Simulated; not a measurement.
# CH2B (doublet): PBE, BLYP, r2SCAN, B97M-V, PBE0, B3LYP, wB97M-V, B2PLYP over vertical spin and charge gaps, def2-QZVPP

How well do these functionals follow the top wave-function level for CH2B (doublet) over vertical spin and charge gaps?

Program: an electronic-structure code, Gaussian basis. Level of theory: def2-QZVPP, all electrons in the functionals, frozen cores in the correlation of double hybrids and RPA. These are calculated values, not measurements.

Plan: PBE, BLYP, r2SCAN, B97M-V, PBE0, B3LYP, wB97M-V, B2PLYP, at charge 0, doublet; charge 0, quartet; charge 1, singlet; charge 1, triplet.

2 further runs of the same task are left out: 2 set aside as unsound or not needed.

### Step 1. What is computed

The geometry is a PBE0/def2-TZVP stationary point (not a proven minimum).

4 atoms, charge 0, spin multiplicity 2.

Atoms are counted from 1 here; the program's logs count them from 0.

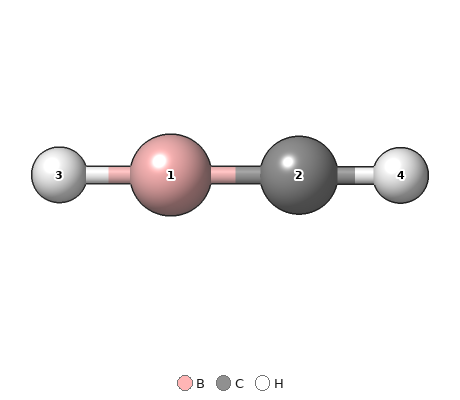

The structure; boron pink, carbon grey, hydrogen white; atoms are numbered from 1 in the order of the file.

No dispersion term is added; B97M-V, wB97M-V hold VV10 nonlocal correlation. B3LYP takes the VWN-RPA correlation.

The geometry shown and the zero of energy belong to the point charge 0, doublet. The yardstick, UCCSD(T), and other wave-function levels (R restricted, U unrestricted, valence and pair active spaces) come from earlier runs.

### Step 2. PBE, charge 0, doublet

The input, in.yaml:

```yaml
crystal:
  periodic: [false, false, false]
  atoms:
    - {symbol: B, position_ang: [0.000000, 0.000000, 0.649311]}
    - {symbol: C, position_ang: [0.000000, 0.000000, -0.700735]}
    - {symbol: H, position_ang: [0.000000, 0.000000, 1.821771]}
    - {symbol: H, position_ang: [0.000000, 0.000000, -1.770347]}
basis:
  gaussian: {orbitals: "def2-QZVPP.json"}
magnetization: {spin_polarized: true, initial_magnetization: 1}
hamiltonian: {xc: {name: PBE}}
output: {orbitals: {seedname: orbitals}}
```

Started as:

```console
$ dft run in.yaml --threads 1 --pin off --events-out ev --progress --plain --max-ram 2393MiB
```

Standard output, shortened:

```text
Functional definition: PBE
  name "PBE"
  cite "Perdew, Burke & Ernzerhof, Phys. Rev. Lett. 77, 3865 (1996) doi:10.1103/PhysRevLett.77.3865"
  parent pbe
[...]
492 factors; their error is unknown
[...]
mean field -1740.00513582 eV, -63.9440093237 hartree, gradient 2.6e-5 eV, S^2 0.753067; 1 other end points of the search recorded, 0 dependent functions left out
reference -1740.00517568 eV, -63.9440107882 hartree; 7, 6 occupied and 167, 168 virtual orbitals, 492 factors
Total energy: -1740.00517568 eV, -63.9440107882 hartree
```

Run time: 3.8 s. Hardware: 1 thread of Arm Neoverse V1, shared host.

From the report: ⟨S²⟩ of the determinant 0.753 (pure doublet: 0.75).

### Step 3. PBE, charge 0, quartet

Changes to in.yaml since step 2:

```diff
@@ -9,3 +9,3 @@
   gaussian: {orbitals: "def2-QZVPP.json"}
-magnetization: {spin_polarized: true, initial_magnetization: 1}
+magnetization: {spin_polarized: true, initial_magnetization: 3}
 hamiltonian: {xc: {name: PBE}}
```

Launched as before.

Standard output, shortened:

```text
Functional definition: PBE
  name "PBE"
  cite "Perdew, Burke & Ernzerhof, Phys. Rev. Lett. 77, 3865 (1996) doi:10.1103/PhysRevLett.77.3865"
  parent pbe
[...]
492 factors; their error is unknown
[...]
mean field -1735.58426709 eV, -63.7815453942 hartree, gradient 3.6e-5 eV, S^2 3.760651; 4 other end points of the search recorded, 0 dependent functions left out
reference -1735.58431166 eV, -63.7815470321 hartree; 8, 5 occupied and 166, 169 virtual orbitals, 492 factors
Total energy: -1735.58431166 eV, -63.7815470321 hartree
```

Wall time 8 s (1 thread of Arm Neoverse V1, shared host).

From the report: ⟨S²⟩ of the determinant 3.761 (pure quartet: 3.75).

From charge 0, doublet: +101.9 kcal/mol.

### Step 4. PBE, charge 1, singlet

Changes to in.yaml since step 3:

```diff
@@ -9,3 +9,4 @@
   gaussian: {orbitals: "def2-QZVPP.json"}
-magnetization: {spin_polarized: true, initial_magnetization: 3}
+total_charge: 1
+magnetization: {spin_polarized: true, initial_magnetization: 0}
 hamiltonian: {xc: {name: PBE}}
```

Launched as before.

Standard output, shortened:

```text
Functional definition: PBE
  name "PBE"
  cite "Perdew, Burke & Ernzerhof, Phys. Rev. Lett. 77, 3865 (1996) doi:10.1103/PhysRevLett.77.3865"
  parent pbe
[...]
492 factors; their error is unknown
[...]
mean field -1729.99277771 eV, -63.5760619497 hartree, gradient 2.2e-5 eV, S^2 1.003993; 7 other end points of the search recorded, 0 dependent functions left out
reference -1729.99281288 eV, -63.5760632421 hartree; 6, 6 occupied and 168, 168 virtual orbitals, 492 factors
Total energy: -1729.99281288 eV, -63.5760632421 hartree
```

Wall time 13 s (1 thread of Arm Neoverse V1, shared host).

From the report: ⟨S²⟩ of the determinant 1.004 (pure singlet: 0.00). The determinant is far from a pure spin state, so its energy mixes those of several spin states (harmless only where they are near-degenerate, as at dissociation).

From charge 0, doublet: +230.9 kcal/mol.

### Step 5. PBE, charge 1, triplet

Changes to in.yaml since step 4:

```diff
@@ -10,3 +10,3 @@
 total_charge: 1
-magnetization: {spin_polarized: true, initial_magnetization: 0}
+magnetization: {spin_polarized: true, initial_magnetization: 2}
 hamiltonian: {xc: {name: PBE}}
```

Launched as before.

Standard output, shortened:

```text
Functional definition: PBE
  name "PBE"
  cite "Perdew, Burke & Ernzerhof, Phys. Rev. Lett. 77, 3865 (1996) doi:10.1103/PhysRevLett.77.3865"
  parent pbe
[...]
492 factors; their error is unknown
[...]
mean field -1730.36098000 eV, -63.5895931341 hartree, gradient 1.0e-5 eV, S^2 2.005744; 0 other end points of the search recorded, 0 dependent functions left out
reference -1730.36101679 eV, -63.5895944861 hartree; 7, 5 occupied and 167, 169 virtual orbitals, 492 factors
Total energy: -1730.36101679 eV, -63.5895944861 hartree
```

Wall time 2.5 s (1 thread of Arm Neoverse V1, shared host).

From the report: ⟨S²⟩ of the determinant 2.006 (pure triplet: 2.00).

From charge 0, doublet: +222.4 kcal/mol.

### Step 6. BLYP, charge 0, doublet

Changes to in.yaml since step 5:

```diff
@@ -9,5 +9,3 @@
   gaussian: {orbitals: "def2-QZVPP.json"}
-total_charge: 1
-magnetization: {spin_polarized: true, initial_magnetization: 2}
-hamiltonian: {xc: {name: PBE}}
-output: {orbitals: {seedname: orbitals}}
+magnetization: {spin_polarized: true, initial_magnetization: 1}
+hamiltonian: {xc: {name: BLYP}}
```

Same command.

Standard output, shortened:

```text
Functional definition: BLYP
  name "BLYP"
  cite "Becke, Phys. Rev. A 38, 3098 (1988) doi:10.1103/PhysRevA.38.3098"
  cite "Lee, Yang & Parr, Phys. Rev. B 37, 785 (1988) doi:10.1103/PhysRevB.37.785"
[...]
492 factors; their error is unknown
[...]
mean field -1742.09922044 eV, -64.0209655137 hartree, gradient 2.6e-5 eV, S^2 0.752489; 1 other end points of the search recorded, 0 dependent functions left out
reference -1742.09950034 eV, -64.0209757999 hartree; 7, 6 occupied and 167, 168 virtual orbitals, 492 factors
Total energy: -1742.09950034 eV, -64.0209757999 hartree
```

It took 3.8 s on 1 thread of Arm Neoverse V1, shared host.

From the report: ⟨S²⟩ of the determinant 0.752 (pure doublet: 0.75).

### Step 7. BLYP, charge 0, quartet

Changes to in.yaml since step 6:

```diff
@@ -9,3 +9,3 @@
   gaussian: {orbitals: "def2-QZVPP.json"}
-magnetization: {spin_polarized: true, initial_magnetization: 1}
+magnetization: {spin_polarized: true, initial_magnetization: 3}
 hamiltonian: {xc: {name: BLYP}}
```

Same command.

Standard output, shortened:

```text
Functional definition: BLYP
  name "BLYP"
  cite "Becke, Phys. Rev. A 38, 3098 (1988) doi:10.1103/PhysRevA.38.3098"
  cite "Lee, Yang & Parr, Phys. Rev. B 37, 785 (1988) doi:10.1103/PhysRevB.37.785"
[...]
492 factors; their error is unknown
[...]
mean field -1737.52560252 eV, -63.8528881554 hartree, gradient 5.2e-5 eV, S^2 3.758124; 4 other end points of the search recorded, 0 dependent functions left out
reference -1737.52588567 eV, -63.8528985612 hartree; 8, 5 occupied and 166, 169 virtual orbitals, 492 factors
Total energy: -1737.52588567 eV, -63.8528985612 hartree
```

It took 8 s on 1 thread of Arm Neoverse V1, shared host.

From the report: ⟨S²⟩ of the determinant 3.758 (pure quartet: 3.75).

From charge 0, doublet: +105.5 kcal/mol.

### Step 8. BLYP, charge 1, singlet

Changes to in.yaml since step 7:

```diff
@@ -9,3 +9,4 @@
   gaussian: {orbitals: "def2-QZVPP.json"}
-magnetization: {spin_polarized: true, initial_magnetization: 3}
+total_charge: 1
+magnetization: {spin_polarized: true, initial_magnetization: 0}
 hamiltonian: {xc: {name: BLYP}}
```

Launched as before.

Standard output, shortened:

```text
Functional definition: BLYP
  name "BLYP"
  cite "Becke, Phys. Rev. A 38, 3098 (1988) doi:10.1103/PhysRevA.38.3098"
  cite "Lee, Yang & Parr, Phys. Rev. B 37, 785 (1988) doi:10.1103/PhysRevB.37.785"
[...]
492 factors; their error is unknown
[...]
mean field -1732.22793508 eV, -63.6582024678 hartree, gradient 4.4e-5 eV, S^2 1.003122; 8 other end points of the search recorded, 0 dependent functions left out
reference -1732.22818946 eV, -63.6582118162 hartree; 6, 6 occupied and 168, 168 virtual orbitals, 492 factors
Total energy: -1732.22818946 eV, -63.6582118162 hartree
```

Wall time 17 s (1 thread of Arm Neoverse V1, shared host); peak memory 0.28 GiB.

From the report: ⟨S²⟩ of the determinant 1.003 (pure singlet: 0.00). The determinant is far from a pure spin state, so its energy mixes those of several spin states (harmless only where they are near-degenerate, as at dissociation).

From charge 0, doublet: +227.6 kcal/mol.

### Step 9. BLYP, charge 1, triplet

Changes to in.yaml since step 8:

```diff
@@ -10,3 +10,3 @@
 total_charge: 1
-magnetization: {spin_polarized: true, initial_magnetization: 0}
+magnetization: {spin_polarized: true, initial_magnetization: 2}
 hamiltonian: {xc: {name: BLYP}}
```

Launched as before.

Standard output, shortened:

```text
Functional definition: BLYP
  name "BLYP"
  cite "Becke, Phys. Rev. A 38, 3098 (1988) doi:10.1103/PhysRevA.38.3098"
  cite "Lee, Yang & Parr, Phys. Rev. B 37, 785 (1988) doi:10.1103/PhysRevB.37.785"
[...]
492 factors; their error is unknown
[...]
mean field -1732.52181678 eV, -63.6690024211 hartree, gradient 1.4e-5 eV, S^2 2.004379; 0 other end points of the search recorded, 0 dependent functions left out
reference -1732.52207248 eV, -63.6690118179 hartree; 7, 5 occupied and 167, 169 virtual orbitals, 492 factors
Total energy: -1732.52207248 eV, -63.6690118179 hartree
```

Wall time 2.9 s (1 thread of Arm Neoverse V1, shared host).

From the report: ⟨S²⟩ of the determinant 2.004 (pure triplet: 2.00).

From charge 0, doublet: +220.9 kcal/mol.

### Step 10. r2SCAN, charge 0, doublet

Changes to in.yaml since step 9:

```diff
@@ -9,4 +9,3 @@
   gaussian: {orbitals: "def2-QZVPP.json"}
-total_charge: 1
-magnetization: {spin_polarized: true, initial_magnetization: 2}
-hamiltonian: {xc: {name: BLYP}}
+magnetization: {spin_polarized: true, initial_magnetization: 1}
+hamiltonian: {xc: {name: r2SCAN}}
```

The command is unchanged.

Standard output, shortened:

```text
Functional definition: r2SCAN
  name "r2SCAN"
  cite "Furness, Kaplan, Ning, Perdew & Sun, J. Phys. Chem. Lett. 11, 8208 (2020) doi:10.1021/acs.jpclett.0c02405"
  cite "Furness, Kaplan, Ning, Perdew & Sun, J. Phys. Chem. Lett. 11, 9248 (2020) doi:10.1021/acs.jpclett.0c03077"
  parent r2scan
[...]
492 factors; their error is unknown
[...]
mean field -1741.56375581 eV, -64.0012875517 hartree, gradient 1.3e-5 eV, S^2 0.756099; 1 other end points of the search recorded, 0 dependent functions left out
reference -1741.56377155 eV, -64.0012881302 hartree; 7, 6 occupied and 167, 168 virtual orbitals, 492 factors
Total energy: -1741.56377155 eV, -64.0012881302 hartree
```

Run time: 7.5 s. Hardware: 1 thread of Arm Neoverse V1, shared host.

From the report: ⟨S²⟩ of the determinant 0.756 (pure doublet: 0.75).

### Step 11. r2SCAN, charge 0, quartet

Changes to in.yaml since step 10:

```diff
@@ -9,3 +9,3 @@
   gaussian: {orbitals: "def2-QZVPP.json"}
-magnetization: {spin_polarized: true, initial_magnetization: 1}
+magnetization: {spin_polarized: true, initial_magnetization: 3}
 hamiltonian: {xc: {name: r2SCAN}}
```

Same command.

Standard output, shortened:

```text
Functional definition: r2SCAN
  name "r2SCAN"
  cite "Furness, Kaplan, Ning, Perdew & Sun, J. Phys. Chem. Lett. 11, 8208 (2020) doi:10.1021/acs.jpclett.0c02405"
  cite "Furness, Kaplan, Ning, Perdew & Sun, J. Phys. Chem. Lett. 11, 9248 (2020) doi:10.1021/acs.jpclett.0c03077"
  parent r2scan
[...]
492 factors; their error is unknown
[...]
mean field -1737.28210348 eV, -63.8439397308 hartree, gradient 2.1e-5 eV, S^2 3.770121; 2 other end points of the search recorded, 0 dependent functions left out
reference -1737.28212187 eV, -63.8439404065 hartree; 8, 5 occupied and 166, 169 virtual orbitals, 492 factors
Total energy: -1737.28212187 eV, -63.8439404065 hartree
```

It took 7.5 s on 1 thread of Arm Neoverse V1, shared host.

From the report: ⟨S²⟩ of the determinant 3.770 (pure quartet: 3.75).

From charge 0, doublet: +98.7 kcal/mol.

### Step 12. r2SCAN, charge 1, singlet

Changes to in.yaml since step 11:

```diff
@@ -9,3 +9,4 @@
   gaussian: {orbitals: "def2-QZVPP.json"}
-magnetization: {spin_polarized: true, initial_magnetization: 3}
+total_charge: 1
+magnetization: {spin_polarized: true, initial_magnetization: 0}
 hamiltonian: {xc: {name: r2SCAN}}
```

The command is unchanged.

Standard output, shortened:

```text
Functional definition: r2SCAN
  name "r2SCAN"
  cite "Furness, Kaplan, Ning, Perdew & Sun, J. Phys. Chem. Lett. 11, 8208 (2020) doi:10.1021/acs.jpclett.0c02405"
  cite "Furness, Kaplan, Ning, Perdew & Sun, J. Phys. Chem. Lett. 11, 9248 (2020) doi:10.1021/acs.jpclett.0c03077"
  parent r2scan
[...]
492 factors; their error is unknown
[...]
mean field -1731.78661363 eV, -63.6419842038 hartree, gradient 5.4e-5 eV, S^2 1.008341; 4 other end points of the search recorded, 0 dependent functions left out
reference -1731.78662523 eV, -63.6419846299 hartree; 6, 6 occupied and 168, 168 virtual orbitals, 492 factors
Total energy: -1731.78662523 eV, -63.6419846299 hartree
```

Wall time 16 s (1 thread of Arm Neoverse V1, shared host); peak memory 0.25 GiB.

From the report: ⟨S²⟩ of the determinant 1.008 (pure singlet: 0.00). The determinant is far from a pure spin state, so its energy mixes those of several spin states (harmless only where they are near-degenerate, as at dissociation).

From charge 0, doublet: +225.5 kcal/mol.

### Step 13. r2SCAN, charge 1, triplet

Changes to in.yaml since step 12:

```diff
@@ -10,3 +10,3 @@
 total_charge: 1
-magnetization: {spin_polarized: true, initial_magnetization: 0}
+magnetization: {spin_polarized: true, initial_magnetization: 2}
 hamiltonian: {xc: {name: r2SCAN}}
```

Same command.

Standard output, shortened:

```text
Functional definition: r2SCAN
  name "r2SCAN"
  cite "Furness, Kaplan, Ning, Perdew & Sun, J. Phys. Chem. Lett. 11, 8208 (2020) doi:10.1021/acs.jpclett.0c02405"
  cite "Furness, Kaplan, Ning, Perdew & Sun, J. Phys. Chem. Lett. 11, 9248 (2020) doi:10.1021/acs.jpclett.0c03077"
  parent r2scan
[...]
492 factors; their error is unknown
[...]
mean field -1732.03688725 eV, -63.6511815896 hartree, gradient 5.2e-5 eV, S^2 2.010635; 0 other end points of the search recorded, 0 dependent functions left out
reference -1732.03689924 eV, -63.6511820303 hartree; 7, 5 occupied and 167, 169 virtual orbitals, 492 factors
Total energy: -1732.03689924 eV, -63.6511820303 hartree
```

Run time: 5.5 s. Hardware: 1 thread of Arm Neoverse V1, shared host.

From the report: ⟨S²⟩ of the determinant 2.011 (pure triplet: 2.00).

From charge 0, doublet: +219.7 kcal/mol.

### Step 14. B97M-V, charge 0, doublet

Changes to in.yaml since step 13:

```diff
@@ -9,4 +9,3 @@
   gaussian: {orbitals: "def2-QZVPP.json"}
-total_charge: 1
-magnetization: {spin_polarized: true, initial_magnetization: 2}
-hamiltonian: {xc: {name: r2SCAN}}
+magnetization: {spin_polarized: true, initial_magnetization: 1}
+hamiltonian: {xc: {name: B97M-V}}
```

Launched as before.

Standard output, shortened:

```text
Functional definition: B97M-V
  name "B97M-V"
  cite "Mardirossian & Head-Gordon, J. Chem. Phys. 142, 074111 (2015) doi:10.1063/1.4907719"
  cite "Becke, J. Chem. Phys. 107, 8554 (1997) doi:10.1063/1.475007"
  cite "Vydrov & Van Voorhis, J. Chem. Phys. 133, 244103 (2010) doi:10.1063/1.3521275"
  # Of w^i u^j: cxij and so on, Table III.
[...]
  gx(w, u) = cx00 + cx01*u + cx02*u^2 + (cx10 + cx11*u)*w
[...]
  gos(w, u) = cos00 + cos01*u + cos03*u^3 + cos10*w + cos32*w^3*u^2
[...]
      + integral(e_c_pw_mod_opposite_spin*gos(b97_w_opposite, b97_u_opposite)) + vv10(b, c)
492 factors; their error is unknown
[...]
mean field -1743.12697907 eV, -64.0587349470 hartree, gradient 7.2e-5 eV, S^2 0.754330; 2 other end points of the search recorded, 0 dependent functions left out
reference -1743.12703650 eV, -64.0587370574 hartree; 7, 6 occupied and 167, 168 virtual orbitals, 492 factors
Total energy: -1743.12703650 eV, -64.0587370574 hartree
```

Run time: 16 s. Hardware: 1 thread of Arm Neoverse V1, shared host; peak memory 0.28 GiB.

From the report: ⟨S²⟩ of the determinant 0.754 (pure doublet: 0.75).

[end of part 1 of 3]
